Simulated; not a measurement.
# C2H9GaO2Si: single points with varied inputs

Aim: run C2H9GaO2Si under a spread of inputs, and see what each costs and gives.

Computed with an electronic-structure code, Gaussian basis. Level: the settings change from run to run.

## (1) The molecule

The geometry comes from an earlier relaxation with PBE0-D4 in a triple-zeta def2 set; it is a stationary point, not always the lowest conformer.

SMILES `C[O][Ga]([OH])[CH2][SiH3]`, 15 atoms, charge 0, spin multiplicity 1.

Atoms are counted from 1 here; the program's logs count them from 0.

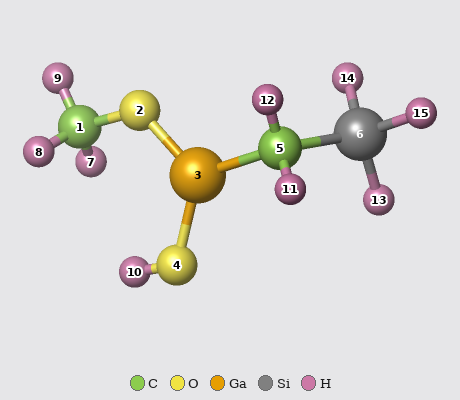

The structure; carbon green, oxygen yellow, gallium amber, silicon grey, hydrogen pink; atoms are numbered from 1 in the order of the file.

## (2) B3LYP/aug-cc-pVDZ

Options: atoms shaken by 0.08 Å, high accuracy, the search for lower states set to light.

in.yaml

```yaml
crystal:
  periodic: [false, false, false]
  atoms:
    - {symbol: C, position_ang: [0.329801, -2.775068, 0.057427]}
    - {symbol: O, position_ang: [0.484150, -1.604449, 0.579668]}
    - {symbol: Ga, position_ang: [0.418401, -0.239771, -0.423750]}
    - {symbol: O, position_ang: [0.103624, -0.354393, -2.276038]}
    - {symbol: C, position_ang: [0.521514, 1.706486, 0.268995]}
    - {symbol: Si, position_ang: [-0.961861, 2.453706, 0.748130]}
    - {symbol: H, position_ang: [-0.562588, -2.897457, -0.579704]}
    - {symbol: H, position_ang: [1.207864, -3.306545, -0.555748]}
    - {symbol: H, position_ang: [0.333677, -3.603092, 1.034501]}
    - {symbol: H, position_ang: [0.011043, -1.246886, -2.500306]}
    - {symbol: H, position_ang: [1.109418, 2.321323, -0.535115]}
    - {symbol: H, position_ang: [1.293614, 1.595451, 1.227826]}
    - {symbol: H, position_ang: [-1.953679, 2.557285, -0.149854]}
    - {symbol: H, position_ang: [-1.594893, 1.525505, 1.863575]}
    - {symbol: H, position_ang: [-0.797117, 3.687673, 1.295093]}
basis:
  gaussian: {orbitals: aug-cc-pVDZ}
hamiltonian: {xc: {name: B3LYP}}
accuracy: high
scf: {lower_state_search: light}
output: {forces: true}
```

Started as:

```
> dft run in.yaml --threads 2 --pin off --events-out ev --progress --plain --max-ram 22528MiB --backend cpu
```

The program printed:

```text
Functional definition: B3LYP
  name "B3LYP"
  cite "Stephens, Devlin, Chabalowski & Frisch, J. Phys. Chem. 98, 11623 (1994) doi:10.1021/j100096a001"
  cite "Becke, Phys. Rev. A 38, 3098 (1988) doi:10.1103/PhysRevA.38.3098"
  cite "Lee, Yang & Parr, Phys. Rev. B 37, 785 (1988) doi:10.1103/PhysRevB.37.785"
  cite "Vosko, Wilk & Nusair, Can. J. Phys. 58, 1200 (1980) doi:10.1139/p80-159"
  parameter a0 = 0.2
  parameter ax = 0.72
  parameter ac = 0.81
  exchange = (1 - a0 - ax)*slater_x + ax*b88_x + a0*exact_x
  correlation = (1 - ac)*vwn_rpa_c + ac*lyp_c
4758 factors; integrals over basis functions are off by at most 4.2e-9 eV
mean field evaluation 1: about -66550.3623 eV, gradient 1.0e2 eV
mean field evaluation 2: about -66504.4214 eV, gradient 1.7e2 eV
mean field evaluation 4: about -66570.7609 eV, gradient 1.4e1 eV
mean field evaluation 8: about -66571.3273 eV, gradient 1.4e0 eV
mean field evaluation 16: about -66571.3309 eV, gradient 1.9e-4 eV
mean field -66571.33087024 eV, -2446.4512858125 hartree, gradient 4.9e-8 eV, S^2 0.000000; 0 other end points of the search recorded, 0 dependent functions left out
the calculation of the forces begins
reference -66571.33094420 eV, -2446.4512885305 hartree; 41, 41 occupied and 195, 195 virtual orbitals, 4758 factors
Total energy: -66571.33094420 eV, -2446.4512885305 hartree
Atom 0 at     0.329801    -2.775068     0.057427 Å, force     0.938013    -8.411318     0.415157 eV/Å
Atom 1 at     0.484150    -1.604449     0.579668 Å, force     1.097985     2.059084     2.850695 eV/Å
Atom 2 at     0.418401    -0.239771    -0.423750 Å, force    -0.350369     4.788243    -2.559437 eV/Å
Atom 3 at     0.103624    -0.354393    -2.276038 Å, force     0.475765     2.007163     1.982367 eV/Å
Atom 4 at     0.521514     1.706486     0.268995 Å, force     6.202174    -2.129855    -0.679157 eV/Å
Atom 5 at    -0.961861     2.453706     0.748130 Å, force    -1.771388    -2.233267     3.625562 eV/Å
Atom 6 at    -0.562588    -2.897457    -0.579704 Å, force    -0.221456    -0.255936     0.247591 eV/Å
Atom 7 at     1.207864    -3.306545    -0.555748 Å, force    -1.078404     1.570214     0.787646 eV/Å
Atom 8 at     0.333677    -3.603092     1.034501 Å, force    -0.641146     1.751644    -2.580927 eV/Å
Atom 9 at     0.011043    -1.246886    -2.500306 Å, force    -0.264312    -2.332536    -0.913821 eV/Å
Atom 10 at     1.109418     2.321323    -0.535115 Å, force    -0.891307    -1.062751     1.232165 eV/Å
Atom 11 at     1.293614     1.595451     1.227826 Å, force    -1.907696     0.417565    -2.230241 eV/Å
Atom 12 at    -1.953679     2.557285    -0.149854 Å, force    -2.521479     0.196160    -2.852996 eV/Å
Atom 13 at    -1.594893     1.525505     1.863575 Å, force     0.424848     0.691972    -0.650759 eV/Å
Atom 14 at    -0.797117     3.687673     1.295093 Å, force     0.508770     2.943619     1.326156 eV/Å
Dipole moment:     0.249789    -0.147128    -0.013465 e Å
```

Run time: 47 s. Hardware: 2 threads of AMD EPYC 7R13, shared host; peak memory 2.1 GiB.

Largest force 8.474 eV/Å, dipole 1.39 D.

## (3) revPBE/def2-mTZVP

This run has D3(BJ) dispersion, the search for lower states set to off.

in.yaml

```yaml
crystal:
  periodic: [false, false, false]
  atoms:
    - {symbol: C, position_ang: [0.383704, -2.863774, 0.057295]}
    - {symbol: O, position_ang: [0.521122, -1.556390, 0.545288]}
    - {symbol: Ga, position_ang: [0.406103, -0.104715, -0.489711]}
    - {symbol: O, position_ang: [0.098596, -0.364168, -2.231224]}
    - {symbol: C, position_ang: [0.596357, 1.670549, 0.268118]}
    - {symbol: Si, position_ang: [-1.010964, 2.423775, 0.856682]}
    - {symbol: H, position_ang: [-0.539801, -3.007843, -0.520538]}
    - {symbol: H, position_ang: [1.228781, -3.161953, -0.577567]}
    - {symbol: H, position_ang: [0.348829, -3.554035, 0.905527]}
    - {symbol: H, position_ang: [0.028017, -1.285897, -2.487521]}
    - {symbol: H, position_ang: [1.039537, 2.317323, -0.493982]}
    - {symbol: H, position_ang: [1.290370, 1.601583, 1.110249]}
    - {symbol: H, position_ang: [-1.968225, 2.543278, -0.275599]}
    - {symbol: H, position_ang: [-1.630344, 1.563845, 1.900595]}
    - {symbol: H, position_ang: [-0.792054, 3.778411, 1.432398]}
basis:
  gaussian: {orbitals: def2-mTZVP}
hamiltonian: {xc: {name: revPBE}, dispersion: d3bj}
scf: {lower_state_search: off}
```

Same command.

The program printed:

```text
Functional definition: revPBE
  name "revPBE"
  cite "Zhang & Yang, Phys. Rev. Lett. 80, 890 (1998) doi:10.1103/PhysRevLett.80.890"
  cite "Perdew, Burke & Ernzerhof, Phys. Rev. Lett. 77, 3865 (1996) doi:10.1103/PhysRevLett.77.3865"
  parameter kappa = 1.245
  parameter beta = 0.06672455060314922
  exchange = pbe_x(kappa = kappa, mu = beta*pi^2/3)
  correlation = pbe_c(beta = beta)
these checks for a lower state are left out or cut short: stability, starts, cluster_reference, orbital_swaps, neighbouring_geometries, increment
1657 factors; their error is unknown
mean field evaluation 1: about -66542.5362 eV, gradient 1.1e2 eV
mean field evaluation 2: about -66461.0107 eV, gradient 2.2e2 eV
mean field evaluation 4: about -66565.3637 eV, gradient 2.2e1 eV
mean field evaluation 8: about -66566.4510 eV, gradient 2.7e-1 eV
mean field evaluation 16: about -66566.3816 eV, gradient 5.5e-4 eV
mean field -66566.38160587 eV, -2446.2694037019 hartree, gradient 2.3e-6 eV, S^2 0.000000; 0 other end points of the search recorded, 0 dependent functions left out
reference -66566.38167492 eV, -2446.2694062394 hartree; 41, 41 occupied and 130, 130 virtual orbitals, 1657 factors
Total energy: -66567.10827929 eV, -2446.2961084575 hartree
Checks for a lower state left out: stability, starts, cluster_reference, orbital_swaps, neighbouring_geometries, increment
```

Run time: 2 s. Hardware: 2 threads of AMD EPYC 7R13, shared host.

## (4) PBE0-DH/def2-mTZVPP

This run has relativity set to none.

Changes to in.yaml since step 3:

```diff
@@ -19,4 +19,4 @@
 basis:
-  gaussian: {orbitals: def2-mTZVP}
-hamiltonian: {xc: {name: revPBE}, dispersion: d3bj}
-scf: {lower_state_search: off}
+  gaussian: {orbitals: def2-mTZVPP}
+hamiltonian: {xc: {name: PBE0-DH}, pseudopotentials: {relativity: none}}
+output: {forces: true}
```

Same command.

The program printed:

```text
Functional definition: PBE0-DH
  name "PBE0-DH"
  cite "Brémond & Adamo, J. Chem. Phys. 135, 024106 (2011) doi:10.1063/1.3604569"
  cite "Perdew, Burke & Ernzerhof, Phys. Rev. Lett. 77, 3865 (1996) doi:10.1103/PhysRevLett.77.3865"
  parameter a = 1/2
  parameter c = 1/8
  exchange = (1 - a)*pbe_x + a*exact_x
  correlation = (1 - c)*pbe_c + c*(mp2_os + mp2_ss)
1805 factors; integrals over basis functions are off by at most 1.3e-3 eV
mean field evaluation 1: about -66539.6358 eV, gradient 7.2e1 eV
mean field evaluation 2: about -66539.6354 eV, gradient 7.2e1 eV
mean field evaluation 4: about -66548.6011 eV, gradient 8.7e0 eV
mean field evaluation 8: about -66548.7326 eV, gradient 4.3e-1 eV
mean field evaluation 16: about -66548.7330 eV, gradient 7.0e-5 eV
mean field -66548.73297405 eV, -2445.6208284451 hartree, gradient 3.3e-6 eV, S^2 0.000000; 0 other end points of the search recorded, 0 dependent functions left out
18 core orbitals not correlated: weight in the atoms' cores, before any rotation towards them, 1.000 or more for the frozen orbitals, at most 0.000 for the correlated occupied ones
reference -66548.73299861 eV, -2445.6208293475 hartree; 23, 23 occupied and 153, 153 virtual orbitals, 1805 factors
second order -34.68604821 eV of doubles, -0.00000000 eV of singles
the calculation of the forces begins
Total energy: -66553.06875463 eV, -2445.7801654426 hartree
Atom 0 at     0.383704    -2.863774     0.057295 Å, force    -0.007520    -0.141835    -0.040779 eV/Å
Atom 1 at     0.521122    -1.556390     0.545288 Å, force    -0.016464     0.013890    -0.101982 eV/Å
Atom 2 at     0.406103    -0.104715    -0.489711 Å, force    -0.007351    -0.054871     0.038655 eV/Å
Atom 3 at     0.098596    -0.364168    -2.231224 Å, force     0.004642    -0.185784     0.025337 eV/Å
Atom 4 at     0.596357     1.670549     0.268118 Å, force     0.078532     0.026084    -0.007119 eV/Å
Atom 5 at    -1.010964     2.423775     0.856682 Å, force    -0.109389     0.047361     0.041381 eV/Å
Atom 6 at    -0.539801    -3.007843    -0.520538 Å, force     0.109465     0.045139     0.082851 eV/Å
Atom 7 at     1.228781    -3.161953    -0.577567 Å, force    -0.095918     0.060664     0.089235 eV/Å
Atom 8 at     0.348829    -3.554035     0.905527 Å, force     0.006844     0.094869    -0.089885 eV/Å
Atom 9 at     0.028017    -1.285897    -2.487521 Å, force     0.005128     0.176069     0.006165 eV/Å
Atom 10 at     1.039537     2.317323    -0.493982 Å, force    -0.026043    -0.048129     0.071667 eV/Å
Atom 11 at     1.290370     1.601583     1.110249 Å, force    -0.049569     0.013039    -0.075287 eV/Å
Atom 12 at    -1.968225     2.543278    -0.275599 Å, force     0.076363    -0.007991     0.093765 eV/Å
Atom 13 at    -1.630344     1.563845     1.900595 Å, force     0.049247     0.074091    -0.085498 eV/Å
Atom 14 at    -0.792054     3.778411     1.432398 Å, force    -0.017969    -0.112596    -0.048506 eV/Å
Dipole moment:     0.135881    -0.137471    -0.019134 e Å
```

It took 23 s on 2 threads of AMD EPYC 7R13, shared host; peak memory 0.72 GiB.

Largest force 0.188 eV/Å, dipole 0.93 D.

## (5) wB97/def2-SVP

Changes to in.yaml since step 4:

```diff
@@ -19,4 +19,4 @@
 basis:
-  gaussian: {orbitals: def2-mTZVPP}
-hamiltonian: {xc: {name: PBE0-DH}, pseudopotentials: {relativity: none}}
+  gaussian: {orbitals: def2-SVP}
+hamiltonian: {xc: {name: wB97}}
 output: {forces: true}
```

The command is unchanged.

The program printed:

```text
Functional definition: wB97
  name "wB97"
  cite "Chai & Head-Gordon, J. Chem. Phys. 128, 084106 (2008) doi:10.1063/1.2834918"
  cite "Becke, J. Chem. Phys. 107, 8554 (1997) doi:10.1063/1.475007"
  parameter omega = 0.4/bohr
  parameter cx1 = 1.13116
  parameter cx2 = -2.74915
  parameter cx3 = 12.0900
  parameter cx4 = -5.71642
  parameter css1 = -2.55352
  parameter css2 = 11.8926
  parameter css3 = -26.9452
  parameter css4 = 17.0927
  parameter cos1 = 3.99051
  parameter cos2 = -17.0066
  parameter cos3 = 1.07292
  parameter cos4 = 8.88211
  # The coefficients of nought are those of the uniform gas.
  exchange = spin_sum(e_x_unif_sr(omega)*poly(b97_u_x, 1, cx1, cx2, cx3, cx4)) + exact_x_lr(omega)
  correlation = spin_sum(e_c_pw_same_spin*poly(b97_u_same, 1, css1, css2, css3, css4))
      + integral(e_c_pw_opposite_spin*poly(b97_u_opposite, 1, cos1, cos2, cos3, cos4))
1675 factors; their error is unknown
537 factors; integrals over basis functions are off by at most 1.4e-5 eV
mean field evaluation 1: about -66552.9245 eV, gradient 6.5e1 eV
mean field evaluation 2: about -66552.3610 eV, gradient 7.2e1 eV
mean field evaluation 4: about -66560.7611 eV, gradient 2.1e0 eV
mean field evaluation 8: about -66560.7692 eV, gradient 1.3e-1 eV
mean field evaluation 16: about -66560.6834 eV, gradient 2.4e-4 eV
mean field -66560.68339669 eV, -2446.0599983766 hartree, gradient 3.9e-5 eV, S^2 0.000000; 0 other end points of the search recorded, 0 dependent functions left out
the calculation of the forces begins
reference -66560.68338409 eV, -2446.0599979138 hartree; 41, 41 occupied and 110, 110 virtual orbitals, 1675 factors
Total energy: -66560.68338409 eV, -2446.0599979138 hartree
Atom 0 at     0.383704    -2.863774     0.057295 Å, force     0.046843     0.335373     0.214481 eV/Å
Atom 1 at     0.521122    -1.556390     0.545288 Å, force    -0.005816     0.099849    -0.130614 eV/Å
Atom 2 at     0.406103    -0.104715    -0.489711 Å, force     0.016711     0.218071     0.056759 eV/Å
Atom 3 at     0.098596    -0.364168    -2.231224 Å, force     0.055403     0.115276     0.206567 eV/Å
Atom 4 at     0.596357     1.670549     0.268118 Å, force    -0.247684    -0.421153    -0.158362 eV/Å
Atom 5 at    -1.010964     2.423775     0.856682 Å, force    -0.012239     0.034544     0.021038 eV/Å
Atom 6 at    -0.539801    -3.007843    -0.520538 Å, force    -0.292643    -0.070183    -0.192053 eV/Å
Atom 7 at     1.228781    -3.161953    -0.577567 Å, force     0.260580    -0.128525    -0.201283 eV/Å
Atom 8 at     0.348829    -3.554035     0.905527 Å, force    -0.015447    -0.272176     0.225795 eV/Å
Atom 9 at     0.028017    -1.285897    -2.487521 Å, force    -0.039216    -0.174158    -0.121117 eV/Å
Atom 10 at     1.039537     2.317323    -0.493982 Å, force     0.154499     0.215831    -0.232370 eV/Å
Atom 11 at     1.290370     1.601583     1.110249 Å, force     0.231418    -0.006806     0.265325 eV/Å
Atom 12 at    -1.968225     2.543278    -0.275599 Å, force    -0.099547     0.012908    -0.103919 eV/Å
Atom 13 at    -1.630344     1.563845     1.900595 Å, force    -0.067634    -0.076831     0.099616 eV/Å
Atom 14 at    -0.792054     3.778411     1.432398 Å, force     0.014772     0.117980     0.050136 eV/Å
Dipole moment:     0.135679    -0.203733    -0.064163 e Å
```

Wall time 9 s (2 threads of AMD EPYC 7R13, shared host).

Largest force 0.514 eV/Å, dipole 1.22 D.

## (6) LC-wPBE/cc-pVTZ

Options: atoms shaken by 0.15 Å, the search for lower states set to full.

in.yaml

```yaml
crystal:
  periodic: [false, false, false]
  atoms:
    - {symbol: C, position_ang: [0.547624, -2.920763, 0.106411]}
    - {symbol: O, position_ang: [0.317731, -1.422970, 0.562456]}
    - {symbol: Ga, position_ang: [0.458105, -0.050123, -0.542301]}
    - {symbol: O, position_ang: [0.070679, -0.505978, -2.126727]}
    - {symbol: C, position_ang: [0.692633, 1.642033, 0.142457]}
    - {symbol: Si, position_ang: [-1.302788, 2.628972, 1.214569]}
    - {symbol: H, position_ang: [-0.516715, -3.197694, -0.395999]}
    - {symbol: H, position_ang: [1.219405, -3.251170, -0.519617]}
    - {symbol: H, position_ang: [0.022854, -3.759738, 0.773511]}
    - {symbol: H, position_ang: [0.050261, -1.143486, -2.410286]}
    - {symbol: H, position_ang: [1.076582, 2.492040, -0.392521]}
    - {symbol: H, position_ang: [1.489819, 1.582766, 1.154956]}
    - {symbol: H, position_ang: [-1.971129, 2.432018, -0.167506]}
    - {symbol: H, position_ang: [-1.644777, 1.551425, 1.810657]}
    - {symbol: H, position_ang: [-0.645365, 3.537734, 1.451629]}
basis:
  gaussian: {orbitals: cc-pVTZ}
hamiltonian: {xc: {name: LC-wPBE}}
scf: {lower_state_search: full}
```

Started as:

```
> dft run in.yaml --threads 2 --pin off --events-out ev --progress --plain --max-ram 22528MiB --backend cuda --devices 0, --max-vram 18GiB
```

The program printed:

```text
Functional definition: LC-wPBE
  name "LC-wPBE"
  cite "Vydrov & Scuseria, J. Chem. Phys. 125, 234109 (2006) doi:10.1063/1.2409292"
  cite "Heyd & Scuseria, J. Chem. Phys. 120, 7274 (2004) doi:10.1063/1.1668634"
  cite "Ernzerhof & Perdew, J. Chem. Phys. 109, 3313 (1998) doi:10.1063/1.476928"
  cite "Perdew, Burke & Ernzerhof, Phys. Rev. Lett. 77, 3865 (1996) doi:10.1103/PhysRevLett.77.3865"
  parent pbe
  parameter omega = 0.4/bohr
  exchange = pbe_x_sr(omega) + exact_x_lr(omega)
  correlation = pbe_c
1840 factors; their error is unknown
599 factors; integrals over basis functions are off by at most 2.6e-5 eV
mean field evaluation 1: about -66540.3364 eV, gradient 8.2e1 eV
mean field evaluation 2: about -66539.7400 eV, gradient 8.7e1 eV
mean field evaluation 4: about -66551.5262 eV, gradient 4.3e0 eV
mean field evaluation 8: about -66551.5657 eV, gradient 7.7e-2 eV
mean field evaluation 16: about -66551.5125 eV, gradient 2.0e-4 eV
mean field -66551.51246151 eV, -2445.7229727253 hartree, gradient 2.0e-5 eV, S^2 0.000000; 0 other end points of the search recorded, 0 dependent functions left out
reference -66551.51246152 eV, -2445.7229727256 hartree; 41, 41 occupied and 282, 282 virtual orbitals, 1840 factors
Total energy: -66551.51246152 eV, -2445.7229727256 hartree
```

It took 2.5 s on 1 × H100 (card shared with other runs) with 2 threads of AMD EPYC 7R13, shared host; peak host memory 0.85 GiB.

## (7) PBEsol/def2-TZVPP

Set apart from the defaults: density fitting with def2-universal-jkfit, high accuracy.

in.yaml

```yaml
crystal:
  periodic: [false, false, false]
  atoms:
    - {symbol: C, position_ang: [0.383704, -2.863774, 0.057295]}
    - {symbol: O, position_ang: [0.521122, -1.556390, 0.545288]}
    - {symbol: Ga, position_ang: [0.406103, -0.104715, -0.489711]}
    - {symbol: O, position_ang: [0.098596, -0.364168, -2.231224]}
    - {symbol: C, position_ang: [0.596357, 1.670549, 0.268118]}
    - {symbol: Si, position_ang: [-1.010964, 2.423775, 0.856682]}
    - {symbol: H, position_ang: [-0.539801, -3.007843, -0.520538]}
    - {symbol: H, position_ang: [1.228781, -3.161953, -0.577567]}
    - {symbol: H, position_ang: [0.348829, -3.554035, 0.905527]}
    - {symbol: H, position_ang: [0.028017, -1.285897, -2.487521]}
    - {symbol: H, position_ang: [1.039537, 2.317323, -0.493982]}
    - {symbol: H, position_ang: [1.290370, 1.601583, 1.110249]}
    - {symbol: H, position_ang: [-1.968225, 2.543278, -0.275599]}
    - {symbol: H, position_ang: [-1.630344, 1.563845, 1.900595]}
    - {symbol: H, position_ang: [-0.792054, 3.778411, 1.432398]}
basis:
  gaussian: {orbitals: def2-TZVPP, fitting: {mean_field: def2-universal-jkfit}}
hamiltonian: {xc: {name: PBEsol}}
accuracy: high
output: {forces: true}
```

Launched as before.

The program printed:

```text
Functional definition: PBEsol
  name "PBEsol"
  cite "Perdew et al., Phys. Rev. Lett. 100, 136406 (2008) doi:10.1103/PhysRevLett.100.136406"
  cite "Perdew, Burke & Ernzerhof, Phys. Rev. Lett. 77, 3865 (1996) doi:10.1103/PhysRevLett.77.3865"
  parent pbesol
  exchange = pbesol_x
  correlation = pbesol_c
860 factors; integrals over basis functions are off by at most 1.1e0 eV
mean field evaluation 1: about -66453.8645 eV, gradient 1.1e2 eV
mean field evaluation 2: about -66374.4092 eV, gradient 2.2e2 eV
mean field evaluation 4: about -66476.9837 eV, gradient 2.3e1 eV
mean field evaluation 8: about -66478.0803 eV, gradient 3.0e-1 eV
mean field evaluation 16: about -66478.0776 eV, gradient 7.2e-5 eV
mean field -66478.07763083 eV, -2443.0242924736 hartree, gradient 2.7e-8 eV, S^2 0.000000; 0 other end points of the search recorded, 0 dependent functions left out
the calculation of the forces begins
reference -66478.07763608 eV, -2443.0242926667 hartree; 41, 41 occupied and 299, 299 virtual orbitals, 860 factors
Total energy: -66478.07763608 eV, -2443.0242926667 hartree
Atom 0 at     0.383704    -2.863774     0.057295 Å, force     0.002999     0.128667    -0.057123 eV/Å
Atom 1 at     0.521122    -1.556390     0.545288 Å, force     0.052276     0.143430     0.280042 eV/Å
Atom 2 at     0.406103    -0.104715    -0.489711 Å, force     0.004553     0.148364     0.054753 eV/Å
Atom 3 at     0.098596    -0.364168    -2.231224 Å, force     0.008327     0.580532    -0.038173 eV/Å
Atom 4 at     0.596357     1.670549     0.268118 Å, force    -0.217501    -0.191465    -0.049768 eV/Å
Atom 5 at    -1.010964     2.423775     0.856682 Å, force     0.089566    -0.093675    -0.055233 eV/Å
Atom 6 at    -0.539801    -3.007843    -0.520538 Å, force    -0.267112    -0.060763    -0.174198 eV/Å
Atom 7 at     1.228781    -3.161953    -0.577567 Å, force     0.241416    -0.108182    -0.183349 eV/Å
Atom 8 at     0.348829    -3.554035     0.905527 Å, force    -0.010292    -0.205957     0.258136 eV/Å
Atom 9 at     0.028017    -1.285897    -2.487521 Å, force    -0.037575    -0.571479    -0.116295 eV/Å
Atom 10 at     1.039537     2.317323    -0.493982 Å, force     0.124123     0.160443    -0.214119 eV/Å
Atom 11 at     1.290370     1.601583     1.110249 Å, force     0.191683    -0.032621     0.221934 eV/Å
Atom 12 at    -1.968225     2.543278    -0.275599 Å, force    -0.129910     0.021558    -0.143355 eV/Å
Atom 13 at    -1.630344     1.563845     1.900595 Å, force    -0.085290    -0.104602     0.138748 eV/Å
Atom 14 at    -0.792054     3.778411     1.432398 Å, force     0.032738     0.185751     0.078000 eV/Å
Dipole moment:     0.145446    -0.145315    -0.027810 e Å
```

It took 3 s on 1 × H100 (card shared with other runs) with 2 threads of AMD EPYC 7R13, shared host; peak host memory 0.81 GiB.

Largest force 0.584 eV/Å, dipole 1.00 D.

[end of part 1 of 2]
